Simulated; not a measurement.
# Bands of CsHgF₃ along high-symmetry lines

CsHgF₃ in the cubic space group Pm3̄m, a = 4.570 Å. The bands below were taken from an LDA calculation by the program (a plane-wave cutoff of 420 eV and 6 × 6 × 6 k-points). Dots are the computed points. Zero is the top of the valence band.

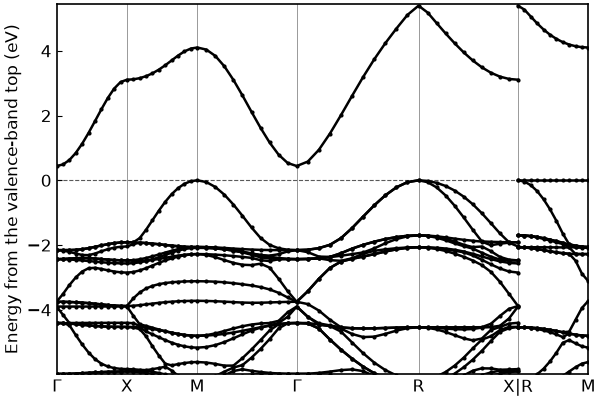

On the lines shown, the highest filled state is at M and R, the lowest empty one at Γ. That makes an indirect gap of 0.44 eV. Vertical transitions start at 2.60 eV, at Γ. Spin–orbit coupling is left out; with Hg in the crystal it would split and shift some of these bands, gaps included.

Cost of the run (SCF, bands and DOS, LDA, CsHgF3, 5 atoms, k-mesh 6×6×6, cutoff 420 eV, dense mesh 10×10×10): 5.5 s of wall time on 4 threads of Arm Neoverse V1, shared host.
